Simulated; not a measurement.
# SiBF₅: reading failed and doubtful runs

Aim: try 3 inputs for SiBF₅ as typed, read how each ends, and find what has to change.

Program: an electronic-structure code, Gaussian basis. Level of theory: the settings change from run to run. These are calculated values, not measurements.

### 1 The relaxed structure

The structure was relaxed beforehand with PBE0-D4 in a triple-zeta def2 set.

SMILES `FB(F)[Si](F)(F)F`, 7 atoms, charge 0, spin multiplicity 1.

Atoms are counted from 1 here; the program's logs count them from 0.

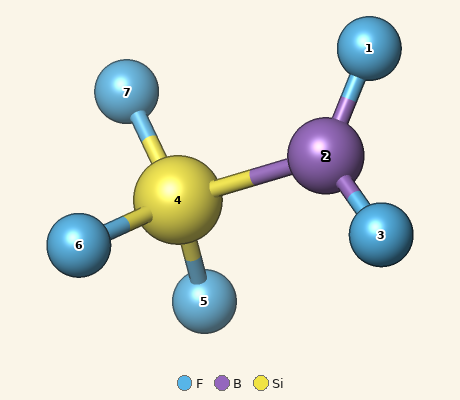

The structure; fluorine blue, boron purple, silicon yellow; atoms are numbered from 1 in the order of the file.

### 2 Attempt 1

in.yaml

```yaml
crystal:
  periodic: [false, false, false]
  atoms:
    - {symbol: F, position_ang: [1.469266, -1.460997, 0.776055]}
    - {symbol: B, position_ang: [0.242220, -1.067565, 0.528319]}
    - {symbol: F, position_ang: [-0.742054, -1.862341, 0.880138]}
    - {symbol: Si, position_ang: [-0.141811, 0.709409, -0.369609]}
    - {symbol: F, position_ang: [-0.923841, 0.494661, -1.721967]}
    - {symbol: F, position_ang: [-1.026970, 1.625639, 0.559672]}
    - {symbol: F, position_ang: [1.184490, 1.493195, -0.698208]}
basis:
  gaussian: {orbitals: aug-pcseg-2, final_grid: {core_spheres: 1, valence_spheres: 1, degree: 5}}
hamiltonian: {xc: {name: r2SCAN}}
output: {forces: true}
```

Launch:

```bash
> dft run in.yaml --threads 4 --pin off --events-out ev --progress --plain --max-ram 10444MiB
```

Standard output, shortened:

```text
Functional definition: r2SCAN
  name "r2SCAN"
  cite "Furness, Kaplan, Ning, Perdew & Sun, J. Phys. Chem. Lett. 11, 8208 (2020) doi:10.1021/acs.jpclett.0c02405"
  cite "Furness, Kaplan, Ning, Perdew & Sun, J. Phys. Chem. Lett. 11, 9248 (2020) doi:10.1021/acs.jpclett.0c03077"
  parent r2scan
[...]
1509 factors; their error is unknown
[...]
mean field -22099.93859702 eV, -812.1577635641 hartree, gradient 4.0e-5 eV, S^2 0.000000; 0 other end points of the search recorded, 0 dependent functions left out
[...]
reference -22099.93860762 eV, -812.1577639537 hartree; 32, 32 occupied and 294, 294 virtual orbitals, 1509 factors
Total energy: -22099.93860762 eV, -812.1577639537 hartree
Atom 0 at     1.469266    -1.460997     0.776055 Å, force    -6.062047     3.027936    -1.772086 eV/Å
Atom 1 at     0.242220    -1.067565     0.528319 Å, force    -0.329144     3.470916    -1.745329 eV/Å
Atom 2 at    -0.742054    -1.862341     0.880138 Å, force     8.002976     4.008868    -1.659475 eV/Å
Atom 3 at    -0.141811     0.709409    -0.369609 Å, force    -1.915867    -0.055025     0.157174 eV/Å
Atom 4 at    -0.923841     0.494661    -1.721967 Å, force     3.758702     8.762668    17.557270 eV/Å
Atom 5 at    -1.026970     1.625639     0.559672 Å, force     5.402488    -8.543741   -17.407891 eV/Å
Atom 6 at     1.184490     1.493195    -0.698208 Å, force    -8.857109   -10.671622     4.870337 eV/Å
Dipole moment:     0.082491    -0.021434     0.013567 e Å
```

Wall time 8 s (4 threads of Arm Neoverse V1, shared host); peak memory 1.2 GiB.

**Diagnosis.** It ended without an error, which proves nothing about the input. The integration grid is far too coarse. Its energy carries the error of the grid. Fix: drop final_grid and take the default grid.

### 3 Attempt 2

in.yaml

```yaml
crystal:
  periodic: [false, false, false]
  atoms:
    - {symbol: F, position_ang: [0.881560, -1.022698, 0.465633]}
    - {symbol: B, position_ang: [0.169554, -0.747295, 0.369823]}
    - {symbol: F, position_ang: [-0.445233, -1.117405, 0.616097]}
    - {symbol: Si, position_ang: [-0.085086, 0.425645, -0.258726]}
    - {symbol: F, position_ang: [-0.554305, 0.296797, -1.033180]}
    - {symbol: F, position_ang: [-0.616182, 0.975384, 0.391770]}
    - {symbol: F, position_ang: [0.710694, 0.895917, -0.488746]}
basis:
  gaussian: {orbitals: STO-3G}
magnetization: {spin_polarized: true, initial_magnetization: 2}
hamiltonian: {xc: {name: SPW92}}
```

Launched as before.

Standard output:

```text
Functional definition: SPW92
  name "SPW92"
  cite "Dirac, Proc. Camb. Phil. Soc. 26, 376 (1930) doi:10.1017/S0305004100016108"
  cite "Slater, Phys. Rev. 81, 385 (1951) doi:10.1103/PhysRev.81.385"
  cite "Perdew & Wang, Phys. Rev. B 45, 13244 (1992) doi:10.1103/PhysRevB.45.13244"
  exchange = slater_x
  correlation = pw_c
563 factors; integrals over basis functions are off by at most 3.8e-5 eV
mean field evaluation 1: about -21518.8884 eV, gradient 1.7e1 eV
mean field evaluation 2: about -21520.0696 eV, gradient 6.9e0 eV
mean field evaluation 4: about -21520.3042 eV, gradient 3.3e-1 eV
mean field evaluation 8: about -21520.2014 eV, gradient 7.0e-3 eV
mean field -21520.20140988 eV, -790.8528148966 hartree, gradient 7.4e-5 eV, S^2 2.000111; 0 other end points of the search recorded, 0 dependent functions left out
reference -21520.20142375 eV, -790.8528154063 hartree; 33, 31 occupied and 6, 8 virtual orbitals, 563 factors
Total energy: -21520.20142375 eV, -790.8528154063 hartree
```

Wall time 0.4 s (4 threads of Arm Neoverse V1, shared host); peak memory 0.41 GiB.

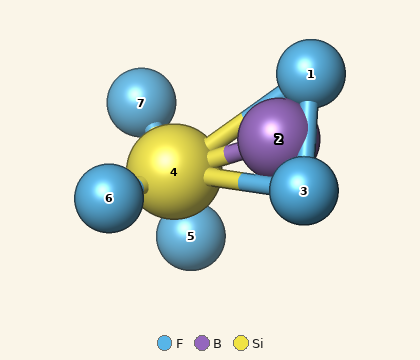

The geometry of this input.

**Diagnosis.** The run converged, but a converged run isn't a right one. The geometry is squeezed well below its size. The shortest distance is 0.76 Å (B2–F3), against 1.31 Å in the relaxed molecule. It also asks for charge 0 and multiplicity 3, another species or state than the molecule above. Its energy is no property of the relaxed molecule. To mend it, use the relaxed coordinates, and set charge and spin to those of the species named.

### 4 Attempt 3

in.yaml

```yaml
crystal:
  periodic: [false, false, false]
  atoms:
    - {symbol: F, position_ang: [2.665451, -2.650450, 1.407871]}
    - {symbol: B, position_ang: [0.439420, -1.936709, 0.958443]}
    - {symbol: F, position_ang: [-1.346189, -3.378544, 1.596692]}
    - {symbol: Si, position_ang: [-0.257264, 1.286965, -0.670521]}
    - {symbol: F, position_ang: [-1.675975, 0.897383, -3.123886]}
    - {symbol: F, position_ang: [-1.863066, 2.949134, 1.015322]}
    - {symbol: F, position_ang: [2.148827, 2.708861, -1.266646]}
basis:
  gaussian: {orbitals: aug-cc-pVDZ}
magnetization: {spin_polarized: true, initial_magnetization: 2}
hamiltonian: {xc: {name: B97M-V}}
```

Same command.

Standard output:

```text
Functional definition: B97M-V
  name "B97M-V"
  cite "Mardirossian & Head-Gordon, J. Chem. Phys. 142, 074111 (2015) doi:10.1063/1.4907719"
  cite "Becke, J. Chem. Phys. 107, 8554 (1997) doi:10.1063/1.475007"
  cite "Vydrov & Van Voorhis, J. Chem. Phys. 133, 244103 (2010) doi:10.1063/1.3521275"
  # Of w^i u^j: cxij and so on, Table III.
  parameter cx00 = 1.000
  parameter cx01 = 1.308
  parameter cx02 = 1.901
  parameter cx10 = 0.416
  parameter cx11 = 3.070
  parameter css00 = 1.000
  parameter css02 = -1.855
  parameter css10 = -5.668
  parameter css32 = -20.497
  parameter css42 = -20.364
  parameter cos00 = 1.000
  parameter cos01 = 1.573
  parameter cos03 = -6.298
  parameter cos10 = 2.535
  parameter cos32 = -6.427
  parameter b = 6.0
  parameter c = 0.01
  gx(w, u) = cx00 + cx01*u + cx02*u^2 + (cx10 + cx11*u)*w
  gss(w, u) = css00 + css02*u^2 + css10*w + (css32*w^3 + css42*w^4)*u^2
  gos(w, u) = cos00 + cos01*u + cos03*u^3 + cos10*w + cos32*w^3*u^2
  exchange = spin_sum(e_x_unif_s*gx(b97_w, b97_u_x))
  correlation = spin_sum(e_c_pw_mod_same_spin*gss(b97_w, b97_u_same))
      + integral(e_c_pw_mod_opposite_spin*gos(b97_w_opposite, b97_u_opposite)) + vv10(b, c)
1438 factors; their error is unknown
mean field evaluation 1: about -22086.2644 eV, gradient 7.2e1 eV
mean field evaluation 2: about -20837.2626 eV, gradient 4.2e2 eV
mean field evaluation 4: about -21560.4348 eV, gradient 2.3e2 eV
mean field evaluation 8: about -22116.5987 eV, gradient 1.7e0 eV
mean field evaluation 16: about -22116.5874 eV, gradient 1.8e0 eV
mean field evaluation 32: about -22116.6134 eV, gradient 1.1e-4 eV
mean field evaluation 64: about -22116.5859 eV, gradient 1.6e0 eV
Error: SIGTERM received: run cancelled behind 76 evaluations of the mean field
```

Run time: 92 s. Hardware: 4 threads of Arm Neoverse V1, shared host.

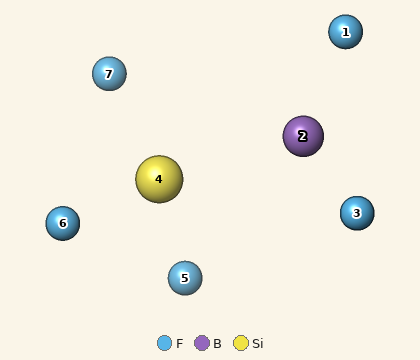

The geometry of this input.

What is wrong: The run hit its time limit. The coordinates are in bohr but typed as ångström. The shortest distance is 2.38 Å (F1–B2), against 1.31 Å in the relaxed molecule. It also asks for charge 0 and multiplicity 3, another species or state than the molecule above. Fix: take the coordinates from the file in ångström, and set charge and spin to those of the species named.

### 5 Summary

```
attempt               level      ended                                              cause   time
      1  r2SCAN/aug-pcseg-2  converged             the integration grid is far too coarse    8 s
      2        SPW92/STO-3G  converged       the geometry is squeezed well below its size  0.4 s
      3  B97M-V/aug-cc-pVDZ    timeout  the coordinates are in bohr but typed as ångström   92 s
```

2 converged, 1 timeout. The dangerous case is the input that converges on a wrong geometry, charge, spin, basis or grid: often only a look at the input shows it.
